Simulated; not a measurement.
# GeNO (quartet): correlated methods under varied settings at a displaced geometry (v2)

What do other methods and options give for GeNO (quartet) at this geometry, and how long do they take?

Program: an electronic-structure code, Gaussian basis. Level of theory: the settings change from run to run. These are calculated values, not measurements.

27 further runs of the same task are left out: 12 that didn't finish, 15 set aside as unsound or not needed.

### 1 The system

The geometry is a PBE0/def2-TZVP stationary point (not a proven minimum) with its atoms shifted at random (size 0.100 Å). No spin-orbit coupling is included. The filled d shell of Ge may be among the frozen orbitals whatever the setting's name suggests; the logs give the count.

3 atoms, charge 0, spin multiplicity 4.

Atoms are counted from 1 here; the program's logs count them from 0.

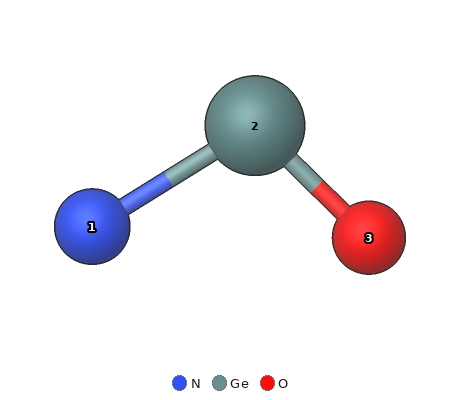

The structure; nitrogen blue, germanium teal, oxygen red; atoms are numbered from 1 in the order of the file.

### 2 HF/cc-pVDZ

File in.yaml:

```yaml
crystal:
  periodic: [false, false, false]
  atoms:
    - {symbol: N, position_ang: [0.130433, -0.658081, 1.692225]}
    - {symbol: Ge, position_ang: [-0.034441, 0.325213, -0.059393]}
    - {symbol: O, position_ang: [0.042180, -0.900406, -1.211806]}
basis:
  gaussian: {orbitals: cc-pVDZ}
magnetization: {spin_polarized: false, initial_magnetization: 3}
hamiltonian: {xc: hf}
scf: {lower_state_search: light}
output: {orbitals: {seedname: orbitals}}
```

Launch:

```bash
$ dft run in.yaml --threads 1 --pin off --events-out ev --progress --plain --max-ram 2393MiB
```

What it wrote:

```text
Functional definition: HF
  name "HF"
  cite "Fock, Z. Phys. 61, 126 (1930) doi:10.1007/BF01340294"
  parent pbe
  exchange = exact_x
  correlation = 0
594 factors; integrals over basis functions are off by at most 4.1e-4 eV
mean field evaluation 1: about -59981.4643 eV, gradient 4.7e1 eV
mean field evaluation 2: about -59981.4912 eV, gradient 4.7e1 eV
mean field evaluation 4: about -59983.3407 eV, gradient 3.2e1 eV
mean field evaluation 8: about -59987.8972 eV, gradient 1.0e0 eV
mean field evaluation 16: about -59987.9348 eV, gradient 2.6e-5 eV
mean field evaluation 32: about -59980.7536 eV, gradient 1.9e1 eV
mean field evaluation 64: about -59986.8170 eV, gradient 4.2e-1 eV
mean field evaluation 96: about -59986.7159 eV, gradient 1.1e-1 eV
mean field evaluation 128: about -59985.7546 eV, gradient 2.5e0 eV
mean field evaluation 160: about -59988.0724 eV, gradient 8.6e-1 eV
mean field evaluation 192: about -59988.3152 eV, gradient 7.3e-1 eV
mean field evaluation 224: about -59987.7953 eV, gradient 1.1e0 eV
mean field evaluation 256: about -59986.8239 eV, gradient 3.4e-1 eV
mean field evaluation 288: about -59985.3895 eV, gradient 6.5e0 eV
mean field evaluation 320: about -59987.6181 eV, gradient 3.0e0 eV
mean field evaluation 352: about -59987.7083 eV, gradient 1.5e-3 eV
mean field evaluation 384: about -59983.1945 eV, gradient 2.0e-1 eV
mean field -59988.33179917 eV, -2204.5305320680 hartree, gradient 1.2e-5 eV, S^2 3.750000; 8 other end points of the search recorded, 0 dependent functions left out
reference -59988.33179917 eV, -2204.5305320680 hartree; 25, 22 occupied and 30, 33 virtual orbitals, 594 factors
Total energy: -59988.33179917 eV, -2204.5305320680 hartree
```

Run time: 4.8 s. Hardware: 1 thread of Arm Neoverse V1, shared host.

### 3 CASSCF(7,7)/6-31G

File in.yaml:

```yaml
crystal:
  periodic: [false, false, false]
  atoms:
    - {symbol: N, position_ang: [0.130433, -0.658081, 1.692225]}
    - {symbol: Ge, position_ang: [-0.034441, 0.325213, -0.059393]}
    - {symbol: O, position_ang: [0.042180, -0.900406, -1.211806]}
basis:
  gaussian: {orbitals: 6-31G}
magnetization: {spin_polarized: false, initial_magnetization: 3}
hamiltonian: {pseudopotentials: {relativity: scalar}}
correlation: {active_space: {window: {electrons: 7, orbitals: 7}}}
scf: {lower_state_search: off}
output: {forces: true}
```

Same command.

What it wrote:

```text
Functional definition: HF
  name "HF"
  cite "Fock, Z. Phys. 61, 126 (1930) doi:10.1007/BF01340294"
  parent pbe
  exchange = exact_x
  correlation = 0
these checks for a lower state are left out or cut short: stability, starts, cluster_reference, orbital_swaps, neighbouring_geometries, increment
463 factors; integrals over basis functions are off by at most 2.2e-4 eV
mean field evaluation 1: about -60446.5883 eV, gradient 4.8e1 eV
mean field evaluation 2: about -60446.6625 eV, gradient 4.8e1 eV
mean field evaluation 4: about -60448.6705 eV, gradient 3.3e1 eV
mean field evaluation 8: about -60453.4131 eV, gradient 1.3e0 eV
mean field evaluation 16: about -60453.4786 eV, gradient 3.9e-3 eV
mean field -60453.47859826 eV, -2221.6243616466 hartree, gradient 3.3e-6 eV, S^2 3.750000; 0 other end points of the search recorded, 0 dependent functions left out
reference -60453.47859826 eV, -2221.6243616466 hartree; 25, 22 occupied and 22, 25 virtual orbitals, 463 factors
state -60455.68079385 eV, -2221.7052908419 hartree
the calculation of the forces begins
Total energy: -60455.68079385 eV, -2221.7052908419 hartree
Relativity: scalar
Atom 0 at     0.130433    -0.658081     1.692225 Å, force     0.274045    -1.733196     2.658650 eV/Å
Atom 1 at    -0.034441     0.325213    -0.059393 Å, force    -0.277208     1.571151    -3.155057 eV/Å
Atom 2 at     0.042180    -0.900406    -1.211806 Å, force     0.003163     0.162045     0.496408 eV/Å
Dipole moment:    -0.016298     0.363784     0.508839 e Å
Checks for a lower state left out: stability, starts, cluster_reference, orbital_swaps, neighbouring_geometries, increment
```

It took 1.9 s on 1 thread of Arm Neoverse V1, shared host.

From the report: 441 determinants; active occupations 1.92, 1.91, 1.02, 1.00, 1.00, 0.09, 0.06.

### 4 BCCD on ROHF/cc-pVDZ

File in.yaml:

```yaml
crystal:
  periodic: [false, false, false]
  atoms:
    - {symbol: N, position_ang: [0.130433, -0.658081, 1.692225]}
    - {symbol: Ge, position_ang: [-0.034441, 0.325213, -0.059393]}
    - {symbol: O, position_ang: [0.042180, -0.900406, -1.211806]}
basis:
  gaussian: {orbitals: cc-pVDZ}
magnetization: {spin_polarized: false, initial_magnetization: 3}
correlation: {method: bccd, electrons: outside_noble_gas}
```

Same command.

What it wrote:

```text
Functional definition: HF
  name "HF"
  cite "Fock, Z. Phys. 61, 126 (1930) doi:10.1007/BF01340294"
  parent pbe
  exchange = exact_x
  correlation = 0
594 factors; integrals over basis functions are off by at most 4.1e-4 eV
mean field evaluation 1: about -59981.4643 eV, gradient 4.7e1 eV
mean field evaluation 2: about -59981.4912 eV, gradient 4.7e1 eV
mean field evaluation 4: about -59983.3407 eV, gradient 3.2e1 eV
mean field evaluation 8: about -59987.8972 eV, gradient 1.0e0 eV
mean field evaluation 16: about -59987.9348 eV, gradient 2.5e-6 eV
mean field evaluation 32: about -59987.6240 eV, gradient 1.7e0 eV
mean field evaluation 64: about -59987.7083 eV, gradient 1.8e-5 eV
mean field evaluation 96: about -59987.9348 eV, gradient 3.5e-2 eV
mean field evaluation 128: about -59982.6962 eV, gradient 2.6e1 eV
mean field evaluation 160: about -59981.9633 eV, gradient 4.0e1 eV
mean field evaluation 192: about -59988.3249 eV, gradient 7.0e-1 eV
mean field evaluation 224: about -59986.7161 eV, gradient 3.3e-3 eV
mean field evaluation 256: about -59980.6190 eV, gradient 1.9e1 eV
mean field evaluation 288: about -59988.1582 eV, gradient 3.4e0 eV
mean field evaluation 320: about -59987.9340 eV, gradient 1.4e-1 eV
mean field evaluation 352: about -59986.7161 eV, gradient 5.1e-3 eV
mean field evaluation 384: about -59986.8284 eV, gradient 5.1e-4 eV
mean field evaluation 416: about -59986.3262 eV, gradient 6.1e-3 eV
mean field evaluation 448: about -59985.7233 eV, gradient 3.5e0 eV
mean field evaluation 480: about -59987.4966 eV, gradient 8.4e-3 eV
mean field evaluation 512: about -59983.0058 eV, gradient 2.3e1 eV
mean field evaluation 544: about -59987.4966 eV, gradient 5.7e-2 eV
mean field evaluation 576: about -59988.3318 eV, gradient 1.4e-3 eV
mean field evaluation 608: about -59986.6500 eV, gradient 3.5e0 eV
mean field evaluation 640: about -59986.7161 eV, gradient 4.5e-3 eV
mean field evaluation 672: about -59983.3243 eV, gradient 2.0e-3 eV
mean field evaluation 704: about -59983.1941 eV, gradient 2.0e-1 eV
mean field evaluation 736: about -59981.7764 eV, gradient 3.1e-1 eV
mean field evaluation 768: about -59982.8129 eV, gradient 8.9e-1 eV
mean field evaluation 800: about -59983.0385 eV, gradient 6.5e0 eV
mean field evaluation 832: about -59981.9988 eV, gradient 2.7e-2 eV
mean field evaluation 864: about -59982.1123 eV, gradient 4.1e-3 eV
mean field evaluation 896: about -59981.7760 eV, gradient 6.6e-1 eV
mean field evaluation 928: about -59981.2199 eV, gradient 6.7e0 eV
mean field evaluation 960: about -59978.5099 eV, gradient 2.6e1 eV
mean field evaluation 992: about -59987.4967 eV, gradient 5.5e-3 eV
mean field evaluation 1024: about -59983.6483 eV, gradient 1.7e1 eV
mean field evaluation 1056: about -59981.7668 eV, gradient 3.9e0 eV
mean field evaluation 1088: about -59980.1891 eV, gradient 2.3e0 eV
mean field evaluation 1120: about -59983.3847 eV, gradient 7.6e-1 eV
mean field evaluation 1152: about -59981.7982 eV, gradient 4.5e-3 eV
mean field evaluation 1184: about -59982.7666 eV, gradient 1.7e-3 eV
mean field evaluation 1216: about -59987.9348 eV, gradient 1.3e-2 eV
mean field evaluation 1248: about -59981.7298 eV, gradient 9.7e0 eV
mean field evaluation 1280: about -59984.3363 eV, gradient 6.4e0 eV
mean field evaluation 1312: about -59987.4966 eV, gradient 1.4e-2 eV
mean field evaluation 1344: about -59986.3262 eV, gradient 8.7e-4 eV
mean field evaluation 1376: about -59985.9205 eV, gradient 7.4e-2 eV
mean field evaluation 1408: about -59987.9308 eV, gradient 4.2e-1 eV
mean field evaluation 1440: about -59985.9933 eV, gradient 4.1e0 eV
mean field evaluation 1472: about -59986.8266 eV, gradient 1.3e-1 eV
mean field evaluation 1504: about -59988.3318 eV, gradient 6.6e-3 eV
mean field evaluation 1536: about -59985.9198 eV, gradient 1.7e-1 eV
mean field evaluation 1568: about -59986.3262 eV, gradient 1.4e-2 eV
mean field evaluation 1600: about -59982.7663 eV, gradient 4.9e-2 eV
mean field evaluation 1632: about -59979.9034 eV, gradient 1.3e1 eV
mean field -59988.33179917 eV, -2204.5305320680 hartree, gradient 5.2e-6 eV, S^2 3.750000; 23 other end points of the search recorded, 0 dependent functions left out
mean field evaluation 1664: about -59982.7647 eV, gradient 3.2e1 eV
mean field evaluation 1696: about -59988.7306 eV, gradient 7.6e-1 eV
mean field evaluation 1728: about -59986.4200 eV, gradient 6.5e0 eV
mean field evaluation 1760: about -59982.0461 eV, gradient 2.5e1 eV
mean field evaluation 1792: about -59988.8027 eV, gradient 7.7e-1 eV
determinant -59988.33179917 eV, -2204.5305320680 hartree, with singles and doubles -59998.76314278 eV, -2204.9138768748 hartree
determinant -59987.93480859 eV, -2204.5159429329 hartree, with singles and doubles -59998.83888135 eV, -2204.9166602159 hartree
determinant -59987.70825061 eV, -2204.5076170809 hartree, with singles and doubles -59998.87740291 eV, -2204.9180758570 hartree
determinant -59987.49665515 eV, -2204.4998410911 hartree, with singles and doubles -59996.98637054 eV, -2204.8485816995 hartree
determinant -59986.82838422 eV, -2204.4752825873 hartree, with singles and doubles -59996.72957591 eV, -2204.8391446709 hartree
determinant -59986.71609268 eV, -2204.4711559494 hartree, with singles and doubles -59997.68584826 eV, -2204.8742870314 hartree
determinant -59986.32615881 eV, -2204.4568261439 hartree, with singles and doubles -59996.00798877 eV, -2204.8126268326 hartree
determinant -59985.91998456 eV, -2204.4418995155 hartree, with singles and doubles -59995.61815349 eV, -2204.7983006500 hartree
determinant -59985.68476775 eV, -2204.4332554574 hartree, with singles and doubles -59996.30940192 eV, -2204.8237035613 hartree
determinant -59988.33179917 eV, -2204.5305320680 hartree, with singles and doubles -59998.86759541 eV, -2204.9177154381 hartree
determinant -59987.93480859 eV, -2204.5159429329 hartree, with singles and doubles -59998.88867587 eV, -2204.9184901307 hartree
determinant -59987.70825061 eV, -2204.5076170809 hartree, with singles and doubles -59998.88947025 eV, -2204.9185193239 hartree
16 core orbitals not correlated: weight in the atoms' cores, before any rotation towards them, 0.994 or more for the frozen orbitals, at most 0.008 for the correlated occupied ones
reference -59987.70825061 eV, -2204.5076170809 hartree; 9, 6 occupied and 30, 33 virtual orbitals, 594 factors
second order -10.56949304 eV of doubles, -0.33685439 eV of singles
cycle   1  -11.08147516 eV  change    1.0e-1 eV  update   4.4e-2
cycle   2  -11.12051030 eV  change   -3.9e-2 eV  update   1.7e-2
cycle   3  -11.13036475 eV  change   -9.9e-3 eV  update   8.4e-3
cycle   4  -11.11967982 eV  change    1.1e-2 eV  update   4.5e-3
cycle   5  -11.12098176 eV  change   -1.3e-3 eV  update   3.6e-3
cycle   6  -11.12082347 eV  change    1.6e-4 eV  update   2.3e-3
cycle   7  -11.11897985 eV  change    1.8e-3 eV  update   1.5e-3
cycle   8  -11.11807939 eV  change    9.0e-4 eV  update   8.7e-4
cycle   9  -11.11757683 eV  change    5.0e-4 eV  update   4.8e-4
cycle  10  -11.11741219 eV  change    1.6e-4 eV  update   2.7e-4
cycle  11  -11.11733901 eV  change    7.3e-5 eV  update   1.7e-4
cycle  12  -11.11728036 eV  change    5.9e-5 eV  update   1.1e-4
cycle  13  -11.11729638 eV  change   -1.6e-5 eV  update   6.4e-5
cycle  14  -11.11728395 eV  change    1.2e-5 eV  update   4.5e-5
cycle  15  -11.11727223 eV  change    1.2e-5 eV  update   2.7e-5
cycle  16  -11.11729509 eV  change   -2.3e-5 eV  update   1.8e-5
cycle  17  -11.11728301 eV  change    1.2e-5 eV  update   1.0e-5
cycle  18  -11.11728653 eV  change   -3.5e-6 eV  update   5.1e-6
WARN: the results are in doubt because among natural orbitals full CI differs from the method by -0.268 eV
Total energy: -59998.82553713 eV, -2204.9161698251 hartree
In doubt: among natural orbitals full CI differs from the method by -0.268 eV
```

It took 31 s on 1 thread of Arm Neoverse V1, shared host.

From the report: correlation -11.1173 eV; largest double amplitude 0.07. The program marks this result as in doubt; its last lines say why.

[end of part 1 of 2]
